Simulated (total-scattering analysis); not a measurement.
# Amorphous ZnSe: partial g(r) and coordination numbers

300 atoms of amorphous ZnSe at 300 K were simulated by classical molecular dynamics, Stillinger-Weber II-VI potential (Zhou et al., Phys. Rev. B 88, 085309 (2013)). The density is 4.87 g/cm³. All curves are averages over 8.0 ps. How it was made: 300 atoms placed at random at 5.1 g/cm³, melted at 2600 K for 8 ps, cooled at 200 K/ps. So fast a quench leaves no time for crystals.

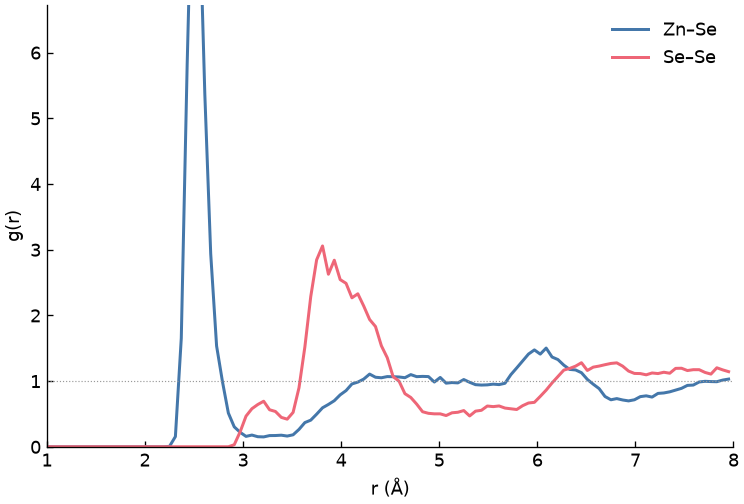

The first peak of Zn–Se runs out of the frame, up to g = 9.4. The Zn–Se curve has its first peak at 2.51 Å and its first minimum at 3.18 Å. Counting up to there gives 3.79 Se atoms around each Zn. g(r) doesn't fall to zero there (it stays at 0.15), so the count depends somewhat on where the shell is taken to end. At larger r the curves settle towards 1, since the order is only local. Zn–Zn is left out. Se–Se pairs mostly aren't bonded: their first peak is the distance between second neighbours. Where g is still large at the end of a shell, the count depends much on where that end is set.

| pair a–b | first peak (Å) | end of the first shell (Å) | g there | b around a | a around b |
| --- | --- | --- | --- | --- | --- |
| Zn–Se | 2.51 | 3.18 | 0.15 | 3.79 | 3.79 |
| Se–Se | 3.79 | 5.06 | 0.49 | 11.44 | 11.44 |

Cost of the run (LAMMPS, dynamics of 33691 steps in all, ZnSe, 300 atoms): 21 s of wall time on 1 thread of Arm Neoverse V2, shared host.
